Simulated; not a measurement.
# Bands by layer and vacuum level of bilayer H-MoTe2, part 3 of 4

How far below the vacuum do the levels of bilayer H-MoTe2 lie, and where along the normal do they sit?

From the literature, measured:
- Band energy, valence band top at K minus valence band top at Gamma, bilayer: 0 eV (ARPES (45 eV synchrotron); exfoliated bilayer, measured at 30-40 K; K and Gamma tops degenerate only within experimental resolution; printed as 0 without uncertainty). “Direct Measurement of the Electronic Structure and band gap nature of atomic-layer-thick 2H-MoTe2”, 2020, arxiv:2001.05894.
- Spin–orbit splitting, valence band splitting at K, bilayer (SOC plus interlayer coupling): 225 meV (ARPES (45 eV synchrotron), Gaussian fit of EDC; exfoliated bilayer, measured at 30-40 K; splitting combines spin-orbit and interlayer coupling; measured at a different photon energy from the monolayer). “Direct Measurement of the Electronic Structure and band gap nature of atomic-layer-thick 2H-MoTe2”, 2020, arxiv:2001.05894.
- Band energy, P1 minus P2 PL peak separation (P1 tentatively interlayer exciton from upper conduction band CB2 at K; compared with splitting of two lowest conduction bands at K): 33.9 meV (photoluminescence, multi-Voigt fit; exfoliated bilayer on PDMS, no applied strain; 300 K; Tentative interlayer exciton assignment; separation of overlapping fitted exciton peaks, not a direct conduction-band splitting; P1 seen only at room temperature). “Strain Induced Indirect-to-Direct Bandgap Transition, Photoluminescence Enhancement, and Linewidth Reduction in Bilayer MoTe2”, 2022, arxiv:2209.11835.

DFT, PBEsol, plane-wave PAW, default files, scalar-relativistic (the session's first sound run).

So far, gap on the k-mesh (eV): step 2 (the crystal that the slab is cut from) 0.737.

### 4. Bands by layer

This is the main run. States are solved along the surface zone's path and weighed by where they lie along the normal, since photoemission sees the top layers.

input.yaml reads:

```yaml
crystal:
  lattice:
    - [3.5182000002, 0.0, 0.0]
    - [-1.7591000001, 3.0468505758, 0.0]
    - [0.0, 0.0, 25.5919888]
  atoms:
    - { symbol: Te, position: [0.3333333333, 0.6666666667, 0.6989896518] }
    - { symbol: Mo, position: [0.6666666667, 0.3333333333, 0.6292650047] }
    - { symbol: Te, position: [0.3333333333, 0.6666666667, 0.5593541899] }
    - { symbol: Te, position: [0.6666666667, 0.3333333333, 0.4406458101] }
    - { symbol: Mo, position: [0.3333333333, 0.6666666667, 0.3707349953] }
    - { symbol: Te, position: [0.6666666667, 0.3333333333, 0.3010103482] }
kpoints:
  mp_grid: { grid: [12, 12, 1] }
scf:
  occupations: { method: fermi_dirac, width: 0.02 }
  n_extra_bands: 9
hamiltonian:
  xc: pbesol
  pseudopotentials: { kind: paw }
output:
  forces: true
  write_potential: true
  volumetric_format: []
  efg: { contact_densities: true }
  dos:
    projected: true
    de: 0.05
    e_range: [-30, 12]
    method: { smearing: { sigma: 0.12, scheme: gaussian } }
  eigenstates:
    kpoints:
      - [0.33333333, 0.33333333, 0.0]
      - [0.31666667, 0.31666667, 0.0]
      - [0.3, 0.3, 0.0]
      - [0.28333333, 0.28333333, 0.0]
      - [0.26666667, 0.26666667, 0.0]
      - [0.25, 0.25, 0.0]
      # [... 40 more points ...]
      - [0.36666667, 0.26666667, 0.0]
      - [0.35, 0.3, 0.0]
    e_range: [-8.0, 6.0]
    unfold:
      supercell_matrix: [[1, 0, 0], [0, 1, 0], [0, 0, 1]]
      layers:
        axis: 3
        edges: [0.144712, 0.40569, 0.40579, 0.59421, 0.59431, 0.855288]
```

Run with:

```sh
dft run input.yaml --threads 4 --pin off --max-ram 10240MiB --backend cpu --events-out ev --progress --plain --runs-dir out
```

Numbers of over 12 decimals in the logs are rounded to 6 here.

Output:

```text
[...]
Crystal: 6 atoms, lattice volume = 274.332 Å³
Basis set: ecut = 420 eV, 5347 PW (Γ), exchange–correlation on 48×48×360 points (8 copies of the dense FFT grid, shifted against one another)
Bands: 55, of which v1, the nominal top of the filled ones, is band 46 counted from 1 (45 counted from 0)
Symmetry: 12 space group operations
[...]
k-points: 19 of 144
[...]
SCF iter   1: F=—  HF=-37402.598012 eV  |F-HF|=—  |Δ(HF+E_count)|=         —  Δρ=4.22e-3  dr2=9.37e-2  ethr=1.77e-3  ⟨swp⟩=12.3  Hψ=4833  notcnv=0
[...]
SCF iter   9: F=-37402.595788 eV  HF=-37402.595788 eV  |F-HF|=1.24e-8  |Δ(HF+E_count)|=   9.88e-8  Δρ=1.23e-6  dr2=7.60e-9  ethr=1.09e-10  ⟨swp⟩=19.1  Hψ=7581  notcnv=0
SCF 1 converged in 9 iterations: F = -37402.595788 eV  dr2 = 7.60e-9
[...]
SCF converged after 9 iterations
Free energy (F): -37402.595788 eV
[...]
Internal energy: -37402.595788 eV  (E = F + TS)
E sigma→0 (E₀):  -37402.595788 eV
Entropy (-TS):   -0.000000 eV (-0.000 meV/atom)
Fermi energy:    5.148648 eV
[...]
--- Forces (eV/Å), atoms counted from 1 ---
  atom   1  Te     0.00000000     0.00000000     0.10576182
  atom   2  Mo    -0.00000000    -0.00000000     0.06508524
  atom   3  Te     0.00000000     0.00000000     0.05869379
  atom   4  Te     0.00000000    -0.00000000    -0.05869379
  atom   5  Mo     0.00000000     0.00000000    -0.06508524
  atom   6  Te    -0.00000000    -0.00000000    -0.10576182
  max |Σ_I F_I| component: 1.39e-17 eV/Å
[...]
atom   1  Te V_zz =   -21.722556   η = 0.0000   by run symmetry: allowed
            electrostatic potential = -8642.844111 V   contact ρ = 1466657.344411 e/Å³
  atom   2  Mo V_zz =    -7.280501   η = 0.0000   by run symmetry: allowed
            electrostatic potential = -6345.374138 V   contact ρ = 594293.570738 e/Å³
  atom   3  Te V_zz =   -16.639851   η = 0.0000   by run symmetry: allowed
            electrostatic potential = -8642.809569 V   contact ρ = 1466660.722803 e/Å³
  atom   4  Te V_zz =   -16.639851   η = 0.0000   by run symmetry: allowed
            electrostatic potential = -8642.809569 V   contact ρ = 1466660.722803 e/Å³
  atom   5  Mo V_zz =    -7.280501   η = 0.0000   by run symmetry: allowed
            electrostatic potential = -6345.374138 V   contact ρ = 594293.570738 e/Å³
  atom   6  Te V_zz =   -21.722556   η = 0.0000   by run symmetry: allowed
            electrostatic potential = -8642.844111 V   contact ρ = 1466657.344411 e/Å³
--- Band table (eV; the first three rows and the last of 19) ---
  k-point 0: bands = [... 42 lower, 3.5099, 3.5099, 3.7884, 4.8864, 7.4184, 7.4184, 7.5931, 7.5931, ... 5 higher]
  k-point 1: bands = [... 42 lower, 3.5036, 3.7032, 3.8170, 4.7776, 7.0798, 7.1958, 7.3103, 7.3536, ... 5 higher]
  k-point 2: bands = [... 42 lower, 3.3903, 3.7166, 3.7772, 4.2906, 6.4523, 6.5622, 6.6702, 6.9176, ... 5 higher]
  k-point 18: bands = [... 42 lower, 2.7236, 2.7236, 4.2411, 4.4440, 5.5063, 5.5063, 5.8992, 6.6335, ... 5 higher]
```

Elapsed: 15 s, on 4 threads of Intel Xeon at 2.70GHz, shared host; peak memory 0.96 GiB; 55 s of CPU time.

Numbers from this step:

* free energy: -37402.5958 eV
* Fermi energy: 5.149 eV
* gap on the k-mesh: 0.5755 eV
* share of occupied states in no projected shell: 0.0112 of the occupied states in the window
* ionisation potential, upper face: 4.471 eV
* upper vacuum level less the lowest empty level (Kohn–Sham affinity): 3.947 eV
* ionisation potential, lower face: 4.471 eV
* gap on the path: 0.524 eV

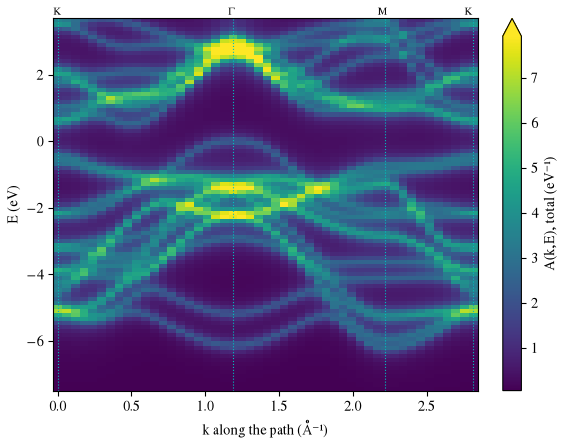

A(k,E), total over k along the path and E. Zero: valence-band maximum.

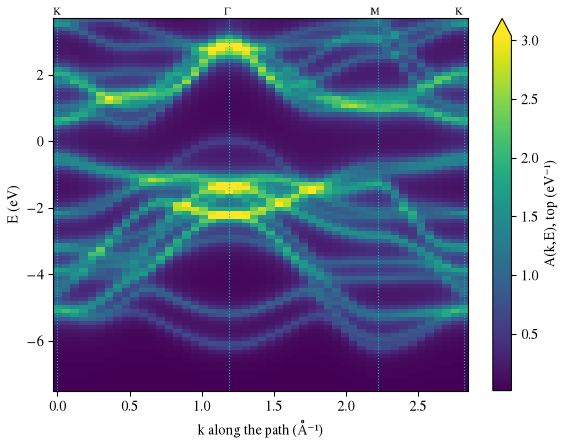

A(k,E), top over k along the path and E. Zero: valence-band maximum.

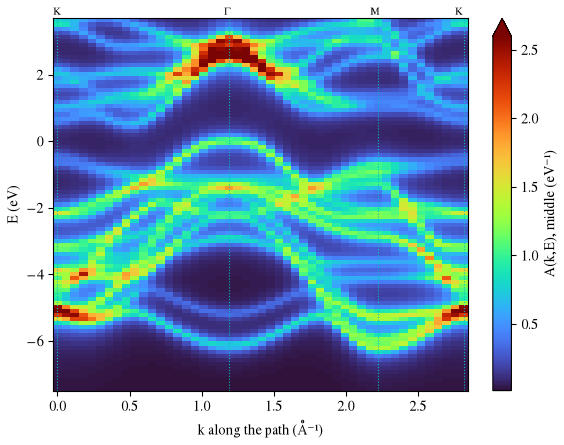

A(k,E), middle over k along the path and E. Zero: valence-band maximum.

Peaks of A(k,E) at the labelled points: for each region the eleven nearest the zero at most, each over 6 % of that point's highest, and the highest may be left out; weight and spread sum the levels within three half widths or 0.3 eV, so near peaks share levels. Peaks of the spectral function, the first 40 of 86 rows:

```tsv
point	weight on	E (eV)	A (1/eV)	weight near the peak	rms spread of levels (eV)
K	total	-3.9	5.015	3	0.177
K	total	-3.2	4.662	2	0
K	total	-2.16	4.466	2	0
K	total	-0.6	3.141	2	0.101
K	total	-0.48	3.155	2	0.101
K	total	0.62	4.717	3	0.185
K	total	1	2.929	3	0.185
K	total	1.76	3.139	3	0.153
K	total	2.06	4.794	3	0.153
K	total	3.54	4.433	2	0
K	top	-3.9	1.694	0.964	0.171
K	top	-3.2	1.673	0.723	0
K	top	-2.16	1.462	0.65	0
K	top	-0.6	1.374	0.888	0.101
K	top	-0.48	1.402	0.888	0.101
K	top	0.62	2.123	1.283	0.178
K	top	1	1.139	1.283	0.178
K	top	1.78	1.263	1.242	0.151
K	top	2.06	2.018	1.242	0.151
K	top	3.54	1.729	0.78	0
K	middle	-4.28	1.384	1.311	0.252
K	middle	-3.9	1.626	1.072	0.185
K	middle	-3.2	1.315	0.554	0
K	middle	-2.16	1.54	0.698	0
K	middle	-0.62	0.398	0.224	0.1
K	middle	0.62	0.467	0.431	0.192
K	middle	1	0.651	0.431	0.192
K	middle	1.76	0.615	0.515	0.16
K	middle	2.06	0.757	0.515	0.16
K	middle	3.54	0.972	0.439	0
Γ	total	-6.14	2.208	1	0
Γ	total	-5.18	2.231	1	0
Γ	total	-2.92	2.63	1	0
Γ	total	-2.22	8.984	4	0.008
Γ	total	-1.4	10.28	6	0.133
Γ	total	0	2.377	1	0
Γ	total	2.72	8.306	8	0.206
Γ	total	2.88	8.247	8	0.206
Γ	top	-6.14	0.703	0.315	0
Γ	top	-5.18	0.932	0.421	0
```

The DOS has structure finer than the step of the table below, so its rows give means over 1 eV, whole bins alone (the curve runs from -15.2 to 3.39 eV). Peaks (eV: height): total -1.8: 9.97, -1.1: 7.47, 1.2: 9.56, 2.9: 7.29; Te 5p -5.2: 4.94, -3.6: 4.15, -1.8: 5.24, 2.9: 3.97; Mo 4d -2.9: 2.89, -1.8: 4.24, -1.1: 4.34, 1.2: 6.49; Te 5s -11.0: 5.31; Mo 5s -12.8: 0.420, -12.4: 0.345, -12.0: 0.286, -5.3: 0.232.

* holds the states left over by the projection beside any projected weight of its own. The DOS by E, zero at the valence-band maximum; means over each step; values in states/eV/cell:

```tsv
E (eV)	total	Te 5p	Mo 4d	Te 5s	Mo 5s	Mo 5p*	Te 4d
-14	0.0137	1.9e-4	6.8e-5	0.00848	0.00496	9.4e-6	1.9e-7
-13	0.866	0.0397	0.00926	0.558	0.256	0.00236	4.1e-5
-12	2.73	0.179	0.116	2.16	0.250	0.0207	2.9e-4
-11	4.38	0.143	0.478	3.66	0.0764	0.0269	4.9e-4
-10	0.00687	3.5e-5	0.00110	0.00573	6.8e-7	7.2e-6	1.9e-7
-9	0	0	0	0	0	0	0
-8	0	0	0	0	0	0	0
-7	1.4e-4	1.1e-4	1.8e-5	0	1.4e-5	1.0e-6	2.3e-8
-6	1.46	1.06	0.230	0.0393	0.114	0.0154	5.1e-4
-5	4.53	3.13	1.09	0.114	0.139	0.0557	0.00207
-4	4.62	2.89	1.25	0.258	0.142	0.0767	0.00243
-3	5.06	2.79	1.99	0.135	0.0568	0.0832	0.00325
-2	6.70	3.50	2.85	0.167	0.0421	0.134	0.00342
-1	5.37	2.22	2.93	0.0623	0.0413	0.122	0.00215
0	0.322	0.133	0.162	0.0153	0.00438	0.00704	9.3e-5
1	6.16	1.60	4.14	0.0944	0.117	0.202	0.00216
2	4.88	2.20	2.24	0.153	0.0323	0.252	0.00238
```

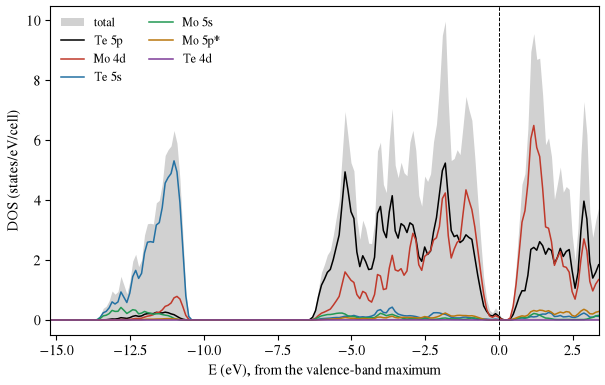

DOS against E.

This run's widths, added to any smearing of the DOS itself: Gaussian 0.45 eV, Lorentzian 0.1 eV plus 0.08 an eV of depth. Intensity against binding energy, zero at the valence-band maximum; values in % of the maximum within 13 eV:

```tsv
binding energy (eV)	21.2 eV	40.8 eV	60 eV	1486.7 eV	5414.7 eV
-1	1.70	1.66	1.75	1.83	1.79
0	7.97	7.90	8.06	8.04	7.24
1	93.5	97.5	97.3	84.8	64.3
2	97.0	93.5	96.4	97.2	88.0
3	70.4	66.0	69.2	72.9	69.4
4	52.4	44.2	49.2	61.6	68.5
5	46.2	36.9	41.1	54.7	61.9
6	17.0	12.5	14.6	22.0	26.8
7	3.16	2.63	3.30	4.82	6.39
8	1.49	1.48	2.23	3.45	5.37
9	1.17	1.51	2.89	4.83	8.49
10	2.04	3.43	7.69	13.3	24.7
11	5.52	11.4	27.8	49.5	93.8
12	-	6.63	19.3	37.4	72.6
13	-	2.39	7.70	15.6	30.6
14	-	0.914	2.63	5.21	10.1
15	-	0.487	1.23	2.31	4.38
```

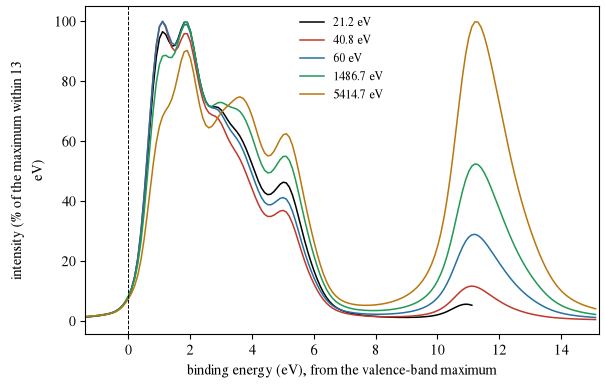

Intensity against binding energy.

Maxima picked by a test of local sharpness, so broad peaks and shoulders can be missing; peaks within 0.45 eV of a curve's cut are left out. Valence peaks, by row:

```tsv
photon energy (eV)	binding energy (eV)	height (% of the maximum within 13 eV)	main shell	its share (%)
21.2	5.038	46.36	Te 5p	52.15
21.2	1.838	100	Mo 4d	67.2
21.2	1.138	96.6	Mo 4d	75.49
40.8	11.09	11.62	Mo 4d	69.33
40.8	4.988	36.91	Mo 4d	74.6
40.8	1.838	96.15	Mo 4d	86.63
40.8	1.088	100	Mo 4d	90.86
60	11.19	28.92	Te 5s	70.67
60	4.988	41.18	Mo 4d	62.71
60	1.888	99.17	Mo 4d	78.8
60	1.088	100	Mo 4d	85.22
1487	11.24	52.45	Te 5s	86.81
1487	5.088	55.06	Te 5p	65.89
1487	2.988	72.96	Te 5p	51.06
1487	1.888	100	Te 5p	48.57
1487	1.188	88.76	Mo 4d	57.06
5415	11.24	100	Te 5s	94.9
5415	5.088	62.55	Te 5p	82.38
5415	3.588	74.76	Te 5p	75.29
5415	1.888	90.5	Te 5p	76.13
```

The planar mean, electrostatic potential oscillates, so the rows of the table below give means over windows of 2.5 Å about each position, cut where the curve ends. Its maxima inside the range that stand out by 2 % of the span (Å: eV): 7.7: -0.115, 11.2: -0.195, 12.8: 2.72, 14.4: -0.195, 17.9: -0.115. Its minima: 7.1: -3.70, 9.5: -14.8, 11.8: -3.66, 13.8: -3.66, 16.1: -14.8, 18.5: -3.70.

From the valence-band maximum. Planar mean, electrostatic potential against z; means over each step:

```tsv
z (Å)	planar mean, electrostatic potential (eV)
0.0	4.47
2.5	4.47
5.0	4.31
7.5	-1.99
10.0	-8.14
12.5	-0.438
15.0	-6.13
17.5	-4.77
20.0	3.59
22.5	4.47
25.0	4.47
```

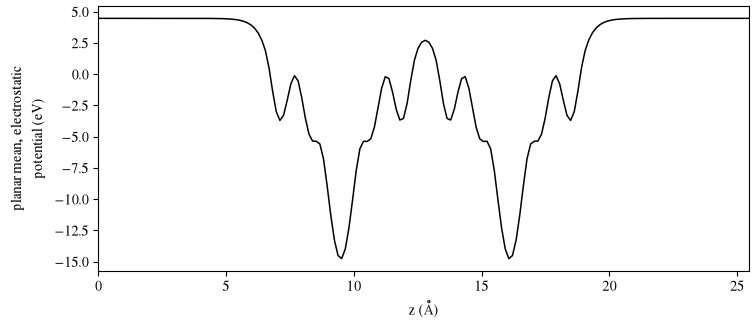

Planar mean, electrostatic potential, plotted against z.

Shapes are the site's partial DOS without matrix elements, which overweights lines from ligand s bands. The intensity, Mo L-beta2 by emission energy less the core level's binding energy, zero at the valence-band maximum; read off at these points:

```tsv
emission energy less the core level's binding energy (eV)	intensity, Mo L-beta2 (% of the unpolarised maximum)
-15.0	2.09
-14.0	2.96
-13.0	4.66
-12.0	7.63
-11.0	9.72
-10.0	8.13
-9.0	7.29
-8.0	8.89
-7.0	13.9
-6.0	26.0
-5.0	43.6
-4.0	61.6
-3.0	83.2
-2.0	99.1
-1.8	100.0
-1.0	87.5
0.0	43.5
1.0	19.2
```

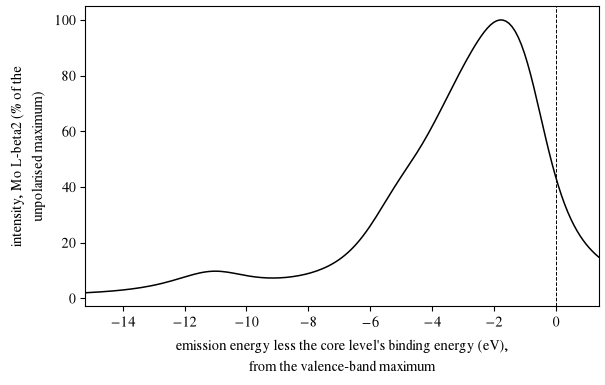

Intensity, Mo L-beta2 against emission energy less the core level's binding energy.

Window up to 3.4 eV. Shell moments, by row:

```tsv
element	shell	occupied states an atom	centre of occupied part (eV)	rms width of occupied part (eV)	centre up to the window's top (eV)	rms width up to the window's top (eV)
Te	5s	1.796	-10.62	2.668	-9.99	3.798
Te	5p	4.017	-3.443	1.971	-1.965	3.001
Mo	5s	0.5629	-8.424	4.249	-6.864	5.375
Mo	5p*	0.2703	-3.486	2.918	-0.3783	3.42
Mo	4d	5.533	-2.994	2.402	-1.062	2.981
```

The spectra weight each projected shell by its atomic cross section (Dirac–Hartree–Slater) and angular factor, for unpolarised light with the analyser at 90° from the beam. Broadening, on top of any smearing of the DOS itself: a Gaussian of 0.45 eV and a Lorentzian of 0.1 eV plus 0.08 times the binding energy (full widths), Fermi edge at 20 K. Each atom is damped by exp[−depth/(λ cos θ)], θ = 45° from the normal, λ from the universal curve. Curves are cut 10 eV under the photon energy, above any shell that the free atom's threshold puts out of reach, or at the lower edge of the window: 11.2 eV at 21.2 eV, 15.2 eV at 40.8 eV, 15.2 eV at 60 eV, 15.2 eV at 1486.7 eV and 15.2 eV at 5414.7 eV. A star in tables and legends marks shells that hold the states left over by the projection (1.1 % of the filled ones), a stand-in for orbitals that the files don't project on. Dipole terms alone, which is rough above 3 keV; no background, satellites or final-state effects.

How the area divides among the shells (%):

```tsv
shell	21.2 eV	40.8 eV	60 eV	1486.7 eV	5414.7 eV
Te 5s	0.1	2.4	13.5	25.0	43.1
Te 5p	36.0	14.4	18.2	40.0	46.9
Mo 5s	0.0	0.2	0.7	1.0	1.6
Mo 4d	63.7	83.0	66.8	33.6	8.1
```

Regions along c: top from 15.2 to 21.9 Å, middle from 10.4 to 15.2 Å.

States with weight above 0.08 nearest the zero at K of the zone, within the window kept, -6.2 to 3.7 eV (levels that the program groups as degenerate share a row):

```tsv
E (eV)	weight, total	weight, top	weight, middle
-3.89	2.00	0.68	0.64
-3.19	2.00	0.72	0.55
-2.16	2.00	0.65	0.70
-0.65	1.00	0.43	0.13
-0.44	1.00	0.46	0.09
0.62	2.00	0.92	0.17
1.01	1.00	0.37	0.26
1.75	1.00	0.39	0.21
2.07	2.00	0.85	0.30
3.55	2.00	0.78	0.44
```

States with weight above 0.08 nearest the zero at Γ of the zone, within the window kept, -6.2 to 3.7 eV (levels that the program groups as degenerate share a row):

```tsv
E (eV)	weight, total	weight, top	weight, middle
-2.22	2.00	0.87	0.26
-2.20	2.00	0.88	0.23
-1.54	1.00	0.43	0.14
-1.41	2.00	0.81	0.39
-1.38	2.00	0.82	0.37
-1.10	1.00	0.42	0.15
0.00	1.00	0.23	0.54
2.53	2.00	0.38	1.23
2.71	2.00	0.68	0.63
2.90	2.00	0.86	0.27
```

States with weight above 0.08 nearest the zero at M of the zone, within the window kept, -6.2 to 3.7 eV (levels that the program groups as degenerate share a row):

```tsv
E (eV)	weight, total	weight, top	weight, middle
-2.27	1.00	0.31	0.39
-2.08	1.00	0.34	0.32
-1.32	1.00	0.42	0.17
-1.26	1.00	0.40	0.21
-0.95	1.00	0.30	0.39
-0.69	1.00	0.32	0.37
0.93	1.00	0.47	0.07
0.98	1.00	0.46	0.07
1.21	1.00	0.43	0.13
1.42	1.00	0.45	0.09
```

The largest force component on a free atom is 0.106 eV/Å. The relaxation held a dispersion term that this run leaves out, so the two needn't agree; the term doesn't enter the levels.

(Part 3 of 4 ends here.)

[Logs are printed without paths, hosts, clocks, repeated set-up lines and the standing remarks that a program may print on its own settings, such as how far it seeks lower states.]

[Hosts, paths, dates, database ids (printed as entryN), source tags and the programs' standing remarks are cut or masked in the printed files.]

[Maps of the electrostatic potential energy from the program leave out the sawtooth potential of an applied field or a dipole correction, so their vacuum need not be flat; work functions include it.]
